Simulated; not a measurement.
# Li9S3N (Pm-3m): S_i (8-fold void), q = −1

Aim: the structure, spin and electronic states of S_i (8-fold void) in Li9S3N (Pm-3m) with charge −1. The model is a cell of 104 host atoms with 1 S put in.

Program: an electronic-structure code. Level of theory: plane-wave PAW DFT, PBEsol and LDA; relaxation and single points of a defect supercell at fixed charge in a uniform background. Results are calculated unless marked as measured.

## (1) Set-up

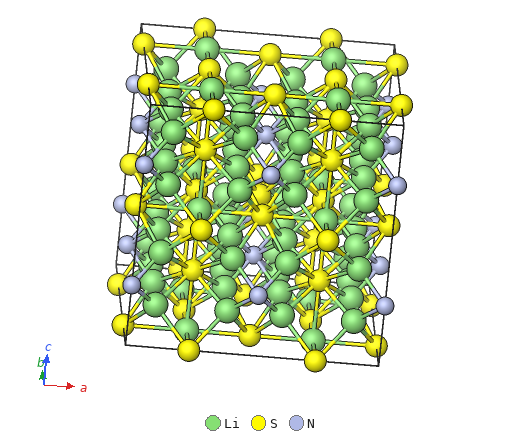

The starting structure, seen slightly off an axis (lithium green, sulfur yellow, nitrogen light blue). Some periodic images of atoms are drawn too.

The cell holds 105 atoms: 72 Li, 25 S and 8 N. Its edges and angles: a = 10.909 Å, b = 10.909 Å, c = 10.909 Å, α = 90.0°, β = 90.0°, γ = 90.0°. It derives from Li9S3N (space group Pm-3m). Nearest the centre at fractional (0.000, 0.000, 0.250): S105 at 0.00 Å, Li9 at 2.28 Å, Li53 at 2.28 Å, Li34 at 2.28 Å, Li81 at 2.28 Å, Li57 at 2.28 Å, Li30 at 2.28 Å, Li2 at 2.28 Å. The cell carries charge −1.

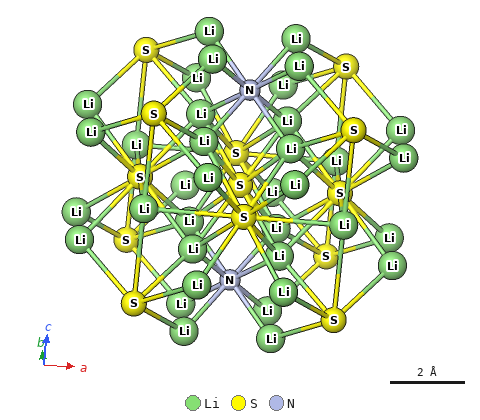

The atoms within 5 Å of the centre.

Screening for the image-charge correction: ε∞ = 4.54, ε0 = 11.18, from a response run on this crystal (DFPT, PBEsol) at that run's own cell.

The cell's shortest repeat is 10.9 Å.

The run is spin-polarised, with the moment locked to 1 μB.

## (2) Relaxing the atoms, PBEsol

Each atom starts 0.05 Å or so off its site in a random direction: a symmetric start keeps its symmetry, and would miss off-centre moves and Jahn–Teller distortions. Forces are taken at one point at (¼, ¼, ¼). The cell holds 1 electron more than the neutral one, with a uniform background that keeps it neutral on the whole. The electron count is odd, so at least one spin is unpaired; this run locks the moment at 1 μB.

File qm1_M1.relax/input.yaml:

```yaml
crystal:
  lattice:
    - [5.45472802, 0.0, 0.0]
    - [0.0, 5.45472802, 0.0]
    - [0.0, 0.0, 5.45472802]
  atoms:
    - { symbol: Li, position: [0.78303726, 0.21696274, 0.78303726] }
    - { symbol: Li, position: [0.21696274, 0.21696274, 0.21696274] }
    - { symbol: Li, position: [0.78303726, 0.78303726, 0.78303726] }
    - { symbol: Li, position: [0.21696274, 0.78303726, 0.21696274] }
    - { symbol: Li, position: [0.78303726, 0.21696274, 0.21696274] }
    - { symbol: Li, position: [0.78303726, 0.78303726, 0.21696274] }
    - { symbol: Li, position: [0.5, 0.5, 0.5] }
    - { symbol: Li, position: [0.21696274, 0.78303726, 0.78303726] }
    - { symbol: Li, position: [0.21696274, 0.21696274, 0.78303726] }
    - { symbol: S, position: [0.5, 0.5, 0.0] }
    - { symbol: S, position: [0.0, 0.5, 0.5] }
    - { symbol: S, position: [0.5, 0.0, 0.5] }
    - { symbol: "N", position: [0.0, 0.0, 0.0] }
  supercell: [2, 2, 2]
  defects: [{ interstitial: { symbol: S, position: [0.0, 0.0, 0.25] } }]
total_charge: -1
basis:
  ecutwfc: 420
  xc_grid: 2
hamiltonian:
  xc: pbesol
kpoints:
  mp_grid: { grid: [1, 1, 1], shift: [0.25, 0.25, 0.25] }
magnetization:
  spin_polarized: true
  initial_magnetization: 1
  spin_locking: { lock_magnetization: hard }
scf:
  occupations: { method: fixed }
  max_iter: 100
output:
  forces: true
  charged_corrections: { epsilon: 4.54, static_epsilon: 11.18 }
relax:
  f_tol: 0.02
  max_steps: 80
  random_displacement: { amplitude: 0.05, seed: 7153 }
checkpoint:
  write: "../qm1_M1.relax.run"
  compress: false
  write_wavefunctions: true
  write_every: 100000
```

Run with:

```
> dft run input.yaml --threads 4 --pin off --max-ram 7536MiB --backend cpu --events-out ev --progress --plain --runs-dir out
```

Numbers of over 12 decimals in the logs are rounded to 6 here.

What it wrote:

```text
[... repeated set-up lines and file paths are left out, and long positions are rounded to six places ...]
Engine: dft, aarch64-unknown-linux-gnu
Pseudopotentials: kind: paw
Pseudopotential: Li, paw, valence charge 3, recommended cutoff 420 eV (normal), Li.paw
Pseudopotential: S, paw, valence charge 6, recommended cutoff 420 eV (normal), S.paw
Pseudopotential: N, paw, valence charge 5, recommended cutoff 420 eV (normal), N.paw
Functional definition: PBEsol
  exchange = pbesol_x
  correlation = pbesol_c
Crystal: 105 atoms, lattice volume = 1298.402 Å³
Basis set: ecut = 420 eV, 25413 PW (Γ), exchange–correlation on 150×150×150 points (8 copies of the dense FFT grid, shifted against one another)
Bands: 309, of which v1, the nominal top of the filled ones, is band 204 counted from 1 (203 counted from 0)
Symmetry: 1 space group operations
k-points: 1
Non-local potential: Li, projectors of the file, l = 0: 3, l = 1: 2, l = 2: 1
Non-local potential: S, projectors of the file, l = 0: 2, l = 1: 2, l = 2: 2
Non-local potential: N, projectors of the file, l = 0: 2, l = 1: 2, l = 2: 1
PAW form: soft (Blöchl's): semilocal exchange-correlation on the pseudo side does not see the compensation charge
PAW frozen core: S, regenerated for the run's functional, and the local potential with it (the file was generated under x = pbe(κ = 0.804, μ = 0.219515), c = pbe(β = 0.066725))
PAW frozen core: N, regenerated for the run's functional, and the local potential with it (the file was generated under x = pbe(κ = 0.804, μ = 0.219515), c = pbe(β = 0.066725))
PAW one-centre angular grid: Li, 110 points (default); XC on 64 Gauss nodes
PAW one-centre angular grid: S, 110 points (default); XC on 64 Gauss nodes
PAW one-centre angular grid: N, 110 points (default); XC on 64 Gauss nodes
Initial density: superposition of atomic densities (chi_scale 0.1, normalization cell, long waves kept (reshape's long-wave potential 0.24 eV rms))
Starting moments: Σ|m| = 1 μB on 105 of 105 sites
Initial wavefunctions: pseudopotential atomic-orbital guess
Functional: x = pbesol(κ = 0.804, μ = 0.123457), c = pbesol(β = 0.046)
SCF iter   1: F=—  HF=-39881.547883 eV  |F-HF|=—  |Δ(HF+E_count)|=         —  Δρ=2.13e-2 (↑1.99e-2 ↓2.13e-2)  dr2=5.03e1  dr2_m=9.23e-2  M=1.000 μB ∫|m|=1.008 μB  β_m=0.30  ethr=3.10e-3  ⟨swp⟩=5.0  Hψ=1870  notcnv=0  defer=204
preconditioner: auto → Resta (q_TF=auto, 2.249 Å⁻¹)  ε∞=3.3  [insulator: Δε(μ)=0.189 eV  Ē_g=11.095 eV  n_scr=250 (ndim 8)  ℏωp=16.7 eV  f_vac=0.000  ε∞_Penn≈3.3]
spin=Collinear: Resta preconditioning applied to the charge; magnetization (m = ρ↑ − ρ↓) channel mixes plain (no charge-response kernel on spin).
SCF iter   2: F=—  HF=-39871.275733 eV  |F-HF|=—  |Δ(HF+E_count)|=    1.03e1  Δρ=1.27e-2 (↑1.16e-2 ↓1.27e-2)  dr2=1.46e1  dr2_m=5.66e-2  M=1.000 μB ∫|m|=1.015 μB  β_m=0.43  ethr=3.10e-3  ⟨swp⟩=2.0  Hψ=903  notcnv=0  defer=203
SCF iter   3: F=—  HF=-39867.590073 eV  |F-HF|=—  |Δ(HF+E_count)|=    3.69e0  Δρ=9.73e-3 (↑6.18e-3 ↓9.73e-3)  dr2=3.65e0  dr2_m=1.50e-1  M=1.000 μB ∫|m|=1.049 μB  β_m=0.61  ethr=3.10e-3  ⟨swp⟩=2.0  Hψ=480  notcnv=0  defer=206
SCF iter   4: F=—  HF=-39867.511728 eV  |F-HF|=—  |Δ(HF+E_count)|=   7.83e-2  Δρ=8.40e-3 (↑4.40e-3 ↓8.40e-3)  dr2=3.66e0  dr2_m=9.01e-2  M=1.000 μB ∫|m|=1.089 μB  β_m=0.54  ethr=8.97e-4  ⟨swp⟩=2.0  Hψ=886  notcnv=0  defer=207
SCF iter   5: F=—  HF=-39866.861650 eV  |F-HF|=—  |Δ(HF+E_count)|=   6.50e-1  Δρ=5.00e-3 (↑1.12e-3 ↓5.00e-3)  dr2=7.40e-1  dr2_m=7.13e-2  M=1.000 μB ∫|m|=1.113 μB  β_m=0.55  ethr=8.97e-4  ⟨swp⟩=2.0  Hψ=633  notcnv=0  defer=207
SCF iter   6: F=—  HF=-39866.850478 eV  |F-HF|=—  |Δ(HF+E_count)|=   1.12e-2  Δρ=4.25e-3 (↑6.44e-4 ↓4.25e-3)  dr2=4.73e-1  dr2_m=5.48e-2  M=1.000 μB ∫|m|=1.082 μB  β_m=0.56  ethr=1.82e-4  ⟨swp⟩=2.0  Hψ=769  notcnv=0  defer=207
SCF iter   7: F=—  HF=-39866.836167 eV  |F-HF|=—  |Δ(HF+E_count)|=   1.43e-2  Δρ=3.50e-3 (↑3.47e-4 ↓3.50e-3)  dr2=3.18e-1  dr2_m=3.65e-2  M=1.000 μB ∫|m|=1.081 μB  β_m=0.78  ethr=1.16e-4  ⟨swp⟩=1.0  Hψ=417  notcnv=0  defer=204
SCF iter   8: F=—  HF=-39866.865766 eV  |F-HF|=—  |Δ(HF+E_count)|=   2.96e-2  Δρ=5.42e-3 (↑1.99e-4 ↓5.42e-3)  dr2=7.39e-1  dr2_m=8.63e-2  M=1.000 μB ∫|m|=1.134 μB  β_m=0.56  ethr=7.81e-5  ⟨swp⟩=1.5  Hψ=551  notcnv=0  defer=205  recentre
SCF iter   9: F=—  HF=-39866.841194 eV  |F-HF|=—  |Δ(HF+E_count)|=   2.46e-2  Δρ=4.71e-3 (↑1.14e-4 ↓4.71e-3)  dr2=5.60e-1  dr2_m=6.54e-2  M=1.000 μB ∫|m|=1.124 μB  β_m=0.47  ethr=7.81e-5  ⟨swp⟩=1.0  Hψ=524  notcnv=0  defer=201
SCF iter  10: F=—  HF=-39866.840026 eV  |F-HF|=—  |Δ(HF+E_count)|=   1.17e-3  Δρ=3.61e-3 (↑9.04e-5 ↓3.61e-3)  dr2=3.32e-1  dr2_m=3.86e-2  M=1.000 μB ∫|m|=1.085 μB  β_m=0.35  ethr=7.81e-5  ⟨swp⟩=1.0  Hψ=417  notcnv=0  defer=201
SCF iter  11: F=—  HF=-39866.837815 eV  |F-HF|=—  |Δ(HF+E_count)|=   2.21e-3  Δρ=3.44e-3 (↑4.48e-5 ↓3.44e-3)  dr2=2.99e-1  dr2_m=3.51e-2  M=1.000 μB ∫|m|=1.084 μB  β_m=0.43  ethr=7.81e-5  ⟨swp⟩=1.0  Hψ=527  notcnv=0  defer=201
SCF iter  12: F=—  HF=-39866.836090 eV  |F-HF|=—  |Δ(HF+E_count)|=   1.73e-3  Δρ=3.90e-3 (↑3.16e-5 ↓3.90e-3)  dr2=3.76e-1  dr2_m=4.55e-2  M=1.000 μB ∫|m|=1.102 μB  β_m=0.10  ethr=7.34e-5  ⟨swp⟩=1.0  Hψ=417  notcnv=0  defer=201
SCF iter  13: F=-39866.591307 eV  HF=-39866.839534 eV  |F-HF|=2.48e-1  |Δ(HF+E_count)|=   3.44e-3  Δρ=3.59e-3 (↑5.82e-5 ↓3.59e-3)  dr2=3.31e-1  dr2_m=3.78e-2  M=1.000 μB ∫|m|=1.087 μB  β_m=0.23  ethr=7.34e-5  ⟨swp⟩=1.0  Hψ=417  notcnv=0  defer=201
SCF iter  14: F=-39866.627435 eV  HF=-39866.836389 eV  |F-HF|=2.09e-1  |Δ(HF+E_count)|=   3.14e-3  Δρ=3.32e-3 (↑3.25e-5 ↓3.32e-3)  dr2=2.80e-1  dr2_m=3.27e-2  M=1.000 μB ∫|m|=1.085 μB  β_m=0.32  ethr=7.34e-5  ⟨swp⟩=1.0  Hψ=417  notcnv=0  defer=201
SCF iter  15: F=-39866.488867 eV  HF=-39866.837726 eV  |F-HF|=3.49e-1  |Δ(HF+E_count)|=   1.34e-3  Δρ=4.36e-3 (↑5.51e-5 ↓4.36e-3)  dr2=4.72e-1  dr2_m=5.70e-2  M=1.000 μB ∫|m|=1.118 μB  β_m=0.56  ethr=6.87e-5  ⟨swp⟩=1.0  Hψ=417  notcnv=0  defer=201
SCF iter  16: F=-39866.657747 eV  HF=-39866.836024 eV  |F-HF|=1.78e-1  |Δ(HF+E_count)|=   1.70e-3  Δρ=3.12e-3 (↑2.72e-5 ↓3.12e-3)  dr2=2.41e-1  dr2_m=2.89e-2  M=1.000 μB ∫|m|=1.084 μB  β_m=0.37  ethr=6.87e-5  ⟨swp⟩=1.0  Hψ=524  notcnv=0  defer=201
SCF iter  17: F=-39866.679615 eV  HF=-39866.835811 eV  |F-HF|=1.56e-1  |Δ(HF+E_count)|=   2.13e-4  Δρ=2.93e-3 (↑2.57e-5 ↓2.93e-3)  dr2=2.12e-1  dr2_m=2.56e-2  M=1.000 μB ∫|m|=1.084 μB  β_m=0.12  ethr=5.92e-5  ⟨swp⟩=1.0  Hψ=417  notcnv=0  defer=201
[...]
[... the SCF cycles and remarks between the steps are left out from here to the last step ...]
relax step   2: F+E_penalty+E_count = -39868.67522414 eV  Δ(F+E_penalty+E_count) = -1.839e0 eV  max|allowed force component| = 1.302e0 eV/Å  Δτ_max = 0.1964 Å  (10 SCF iters, dr2 threshold 1.00e-4 eV, accepted)
relax step   3: F+E_penalty+E_count = -39869.31503698 eV  Δ(F+E_penalty+E_count) = -6.398e-1 eV  max|allowed force component| = 1.675e-1 eV/Å  Δτ_max = 0.1723 Å  (7 SCF iters, dr2 threshold 1.00e-4 eV, accepted)
relax step   4: F+E_penalty+E_count = -39869.32170881 eV  Δ(F+E_penalty+E_count) = -6.672e-3 eV  max|allowed force component| = 6.322e-2 eV/Å  Δτ_max = 0.0768 Å  (8 SCF iters, dr2 threshold 1.75e-6 eV, accepted)
SCF iter   1: F=—  HF=-39869.346864 eV  |F-HF|=—  |Δ(HF+E_count)|=         —  Δρ=5.87e-4 (↑5.26e-4 ↓5.87e-4)  dr2=2.49e-2  dr2_m=7.10e-5  M=1.000 μB ∫|m|=1.128 μB  β_m=0.30  ethr=4.44e-5  ⟨swp⟩=5.0  Hψ=1314  notcnv=0  defer=207
SCF iter   2: F=—  HF=-39869.344063 eV  |F-HF|=—  |Δ(HF+E_count)|=   2.80e-3  Δρ=3.92e-4 (↑3.52e-4 ↓3.92e-4)  dr2=9.88e-3  dr2_m=3.61e-5  M=1.000 μB ∫|m|=1.128 μB  β_m=0.54  ethr=6.11e-6  ⟨swp⟩=1.5  Hψ=635  notcnv=0  defer=203
SCF iter   3: F=—  HF=-39869.342796 eV  |F-HF|=—  |Δ(HF+E_count)|=   1.27e-3  Δρ=1.27e-4 (↑1.14e-4 ↓1.27e-4)  dr2=9.37e-4  dr2_m=3.25e-6  M=1.000 μB ∫|m|=1.127 μB  β_m=0.51  ethr=2.43e-6  ⟨swp⟩=2.0  Hψ=621  notcnv=0  defer=207
SCF iter   4: F=—  HF=-39869.342656 eV  |F-HF|=—  |Δ(HF+E_count)|=   1.40e-4  Δρ=4.14e-5 (↑3.84e-5 ↓4.14e-5)  dr2=9.40e-5  dr2_m=5.69e-7  M=1.000 μB ∫|m|=1.127 μB  β_m=0.64  ethr=2.30e-7  ⟨swp⟩=2.0  Hψ=637  notcnv=0  defer=201
SCF iter   5: F=—  HF=-39869.341761 eV  |F-HF|=—  |Δ(HF+E_count)|=   8.96e-4  Δρ=3.09e-5 (↑1.67e-5 ↓3.09e-5)  dr2=4.44e-5  dr2_m=1.03e-6  M=1.000 μB ∫|m|=1.127 μB  β_m=0.53  ethr=2.31e-8  ⟨swp⟩=2.0  Hψ=636  notcnv=0  defer=200
SCF iter   6: F=—  HF=-39869.341756 eV  |F-HF|=—  |Δ(HF+E_count)|=   4.66e-6  Δρ=9.16e-6 (↑7.39e-6 ↓9.16e-6)  dr2=3.69e-6  dr2_m=5.40e-8  M=1.000 μB ∫|m|=1.127 μB  β_m=0.60  ethr=1.09e-8  ⟨swp⟩=2.0  Hψ=732  notcnv=0  defer=200
SCF iter   7: F=—  HF=-39869.341756 eV  |F-HF|=—  |Δ(HF+E_count)|=   2.69e-7  Δρ=2.44e-6 (↑2.23e-6 ↓2.44e-6)  dr2=3.02e-7  dr2_m=2.29e-9  M=1.000 μB ∫|m|=1.127 μB  β_m=0.71  ethr=9.06e-10  ⟨swp⟩=2.0  Hψ=634  notcnv=0  defer=200
SCF iter   8: F=—  HF=-39869.341756 eV  |F-HF|=—  |Δ(HF+E_count)|=   9.52e-8  Δρ=1.45e-6 (↑1.45e-6 ↓1.45e-6)  dr2=1.29e-7  dr2_m=1.79e-10  M=1.000 μB ∫|m|=1.127 μB  β_m=0.59  ethr=2.46e-11  ⟨swp⟩=3.0  Hψ=1431  notcnv=0
SCF iter   9: F=-39869.341756 eV  HF=-39869.341756 eV  |F-HF|=1.82e-9  |Δ(HF+E_count)|=   1.73e-8  Δρ=3.45e-7 (↑3.37e-7 ↓3.45e-7)  dr2=4.40e-9  dr2_m=2.70e-11  M=1.000 μB ∫|m|=1.127 μB  ethr=2.46e-11  ⟨swp⟩=3.0  Hψ=1251  notcnv=0
SCF 5 converged in 9 iterations: F = -39869.341756 eV  dr2 = 4.40e-9
relax step   5: F+E_penalty+E_count = -39869.34175635 eV  Δ(F+E_penalty+E_count) = -2.005e-2 eV  max|allowed force component| = 6.095e-3 eV/Å  Δτ_max = 0.0254 Å  (9 SCF iters, accepted)
NSCF: frozen V_eff on 1 k-points
the band table was solved once a step of the walk had ended and its energy, with any forces and stress, was formed, with the checks that follow a solve (2939 applications of the Hamiltonian). They found nothing against the state; [...]
SCF converged after 9 iterations
Stability checked in part: among states of this total moment the steps that led to this state did not find it unstable. No probe was made; neither looks for a lower state of another moment (fixed_total_moment; see scf.lower_state_search)
Magnetization: 1.0000 μB (204.0000 up, 203.0000 down)
Absolute magnetization: 1.1271 μB (∫|ρ↑−ρ↓|, with the PAW one-centre terms)
Spin contamination: 0.0039 ħ² per cell (⟨S²⟩ above its minimum at these occupations)
Per-site moments (μB) at R_I (Å): [(2.2104324439123906e-5, 0.849469), (0.00186165, 0.898571), (2.164761224963232e-5, 0.845551), [... 102 left out ...]
Free energy (F): -39869.341756 eV
Harris-Foulkes:  -39869.341756 eV  (|F-HF|=1.82e-9)
Internal energy: -39869.341756 eV  (E = F + TS)
E sigma→0 (E₀):  -39869.341756 eV
Fermi energy:    4.524020 (↑ 4.524020, ↓ 4.506844) eV
--- Per-component energies (eV) ---
  E_band       = -5896.103866
  E_kinetic    = 5388.155646
  E_local      = -12780.298422  (includes V_loc(G=0)·N_el)
  E_nonlocal   = -1302.464859
  E_hartree    = 3895.618334
  E_xc         = -3711.782153
  E_vxc        = -3874.849157  (∫ρ·V_xc dr)
  E_paw        = -16995.795591  (= ΣΔE_a)
  E_vpaw       = -1117.884911  (= ΣTr[D̂ρ^β])
  E_aug_tail   = 0.001970  (compensation charges beyond the density's cutoff)
  E_ewald      = -14364.550204
  E_core_change = 1.773523  (= ΣΔE_core)
  E_smearing   = -0.000000  (= −TS)
  E_closure    = -0.000000  (closes the sum)
  E_deformation_potential = -14.221797  (in the stress; not in F)
  Σ components = -39869.341756   (vs F -39869.341756, Δ=0.00e0)
--- Forces (eV/Å), atoms counted from 1 ---
  atom   1  Li     0.00244746    -0.00010627    -0.00226006
  atom   2  Li    -0.00119043    -0.00224130    -0.00401211
  [... 6 atoms left out ...]
  atom   9  Li    -0.00472959    -0.00331722     0.00363654
  [... 20 atoms left out ...]
  atom  30  Li    -0.00201326     0.00175568    -0.00402963
  [... 3 atoms left out ...]
  atom  34  Li    -0.00160878     0.00085814     0.00505703
  [... 2 atoms left out ...]
  atom  37  S     -0.00020002     0.00053672     0.00188466
  [... 15 atoms left out ...]
  atom  53  Li     0.00508972    -0.00499661     0.00502348
  [... 3 atoms left out ...]
  atom  57  Li     0.00081623    -0.00183365    -0.00438731
  [... 23 atoms left out ...]
  atom  81  Li     0.00301628     0.00412777     0.00404427
  [... 2 atoms left out ...]
  atom  84  Li     0.00128185     0.00114384    -0.00349537
  [... 20 atoms left out ...]
  atom 105  S     -0.00064883     0.00097637    -0.00195599
  max |Σ_I F_I| component: 5.79e-6 eV/Å
--- Charged-cell corrections in eV (Makov–Payne, q = -1.000 e, ε = 11.180) ---
  F (periodic)     = -39869.341756  (uncorrected; the corrections below are reported, never added to it)
  E_corr1          = +0.167487  (monopole, q²α_M/2εL)
  F Makov-Payne    = -39869.174269  (F + E_corr1; no measured alignment; for a localised charge, not one spread in a band: unchecked)
  no potential alignment in this run, which stands beside a crystal: run the host's input off dft write-host-input, and read the two finished runs by dft place-levels (neither reads a slab, a wire or a sheet, whose cell leaves a vacuum)
--- Band table (eV) ---
  k-point 0 ↑: bands = ["-41.5251", "-41.5245", "-41.5218", "-41.5214", [... 301 left out ...] "11.9680", "11.9928", "12.0115", "12.0474"]
  k-point 0 ↓: bands = ["-41.5251", "-41.5245", "-41.5217", "-41.5214", [... 301 left out ...] "11.9737", "11.9975", "12.0144", "12.0511"]
--- Relaxed structure (5 steps of the walk, 5 accepted, 0 SCFs on fresh bases) ---
  F+E_penalty+E_count = -39869.34175635 eV   max|allowed force component| = 6.095e-3 eV/Å
  atoms:
    - { symbol: Li, position: [0.394706, 0.108580, 0.393568] }
    - { symbol: Li, position: [0.111078, 0.111283, 0.113038] }
    [... 6 atoms left out ...]
    - { symbol: Li, position: [0.112355, 0.109895, 0.387397] }
    [... 20 atoms left out ...]
    - { symbol: Li, position: [0.111252, 0.888529, 0.113779] }
    [... 3 atoms left out ...]
    - { symbol: Li, position: [0.110260, 0.887507, 0.386961] }
    [... 2 atoms left out ...]
    - { symbol: S, position: [0.000410, 0.720404, 0.250279] }
    [... 15 atoms left out ...]
    - { symbol: Li, position: [0.889818, 0.113140, 0.386880] }
    [... 3 atoms left out ...]
    - { symbol: Li, position: [0.888339, 0.111410, 0.113827] }
    [... 23 atoms left out ...]
    - { symbol: Li, position: [0.887379, 0.890202, 0.387695] }
    [... 2 atoms left out ...]
    - { symbol: Li, position: [0.888964, 0.889089, 0.113335] }
    [... 20 atoms left out ...]
    - { symbol: S, position: [-4.965221921281431e-5, 0.000119, 0.250503] }
```

Elapsed: 4.8 min, on 4 threads of Arm Neoverse V2, shared host; peak memory 4.1 GiB; 19 min of CPU time.

Relaxation path:

```csv
step,energy less that of the first step (eV),largest force component (eV/Å)
1,0.0000,2.5117
2,-1.8390,1.3023
3,-2.4788,0.1675
4,-2.4854,0.0632
5,-2.5055,0.0061
```

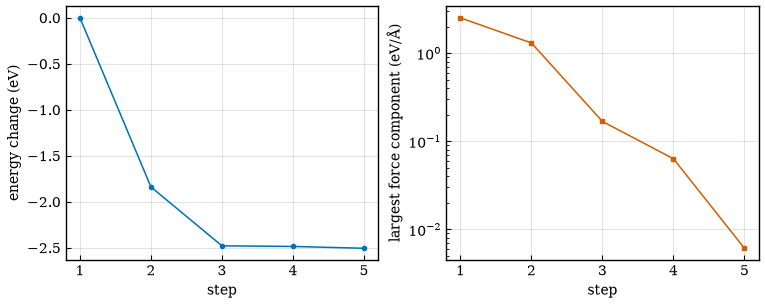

Energy and largest force along the relaxation.

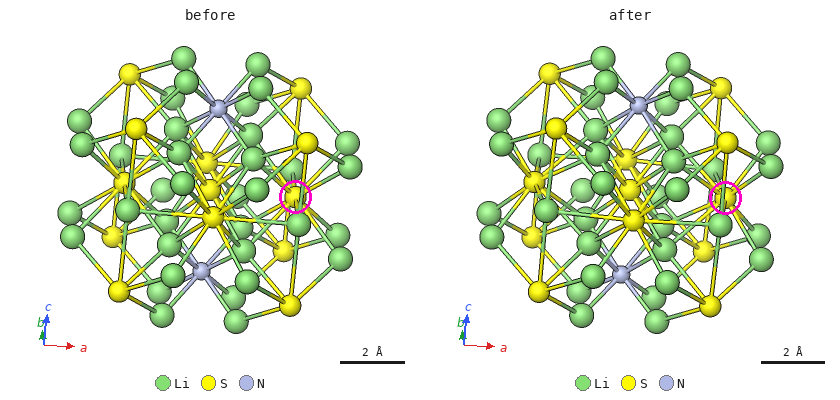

Before and after: the atoms that start within 5 Å of the centre. S12, which moves most, is ringed if it is among them.

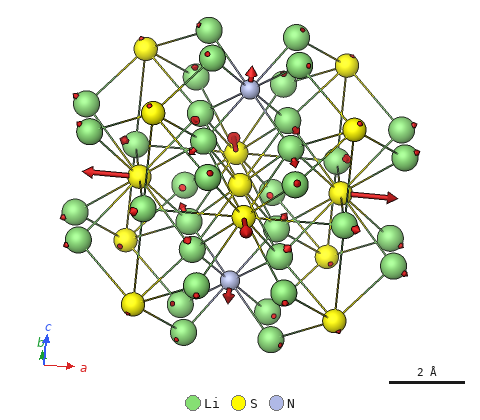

Displacements in the relaxation from the typed sites near the centre, exaggerated, the mean shift taken out; the longest in the cell stands for 0.32 Å.

The atoms that moved most (Å, from the sites as typed, ahead of the random displacement, the mean shift of all atoms taken out):

```csv
atom,dx,dy,dz,length
S12,0.324,-0.008,-0.001,0.324
S37,0.005,-0.324,-0.001,0.324
S11,-0.005,0.324,-0.001,0.324
S64,-0.324,0.007,0.001,0.324
N26,-0.002,-0.002,0.116,0.116
N13,0.002,0.001,-0.116,0.116
Li53,-0.018,0.049,-0.054,0.075
Li59,-0.053,0.051,0.000,0.074
```

The largest force component ends at 0.0061 eV/Å, within the tolerance of 0.02 eV/Å. The energy fell by 2.51 eV, counted from the randomly displaced start.

Neighbours of S105 at the end:

```csv
atom,distance (Å)
Li9,2.273
Li84,2.274
Li34,2.275
Li53,2.275
Li57,2.276
Li30,2.276
Li81,2.277
Li2,2.278
```

(Continued in part 2 of 2.)

[Logs are printed without paths, hosts, clocks, repeated set-up lines and the standing remarks that a program may print on its own settings, such as how far it seeks lower states.]

[Hosts, paths, dates, database ids (printed as entryN), source tags and the programs' standing remarks are cut or masked in the printed files.]

[A defect's name tells the site on which it was built; relaxed atoms can leave that site.]

[For some hosts the program warned that the k-mesh of the response run may be too coarse for force constants and the static dielectric constant; such warnings are not shown here.]
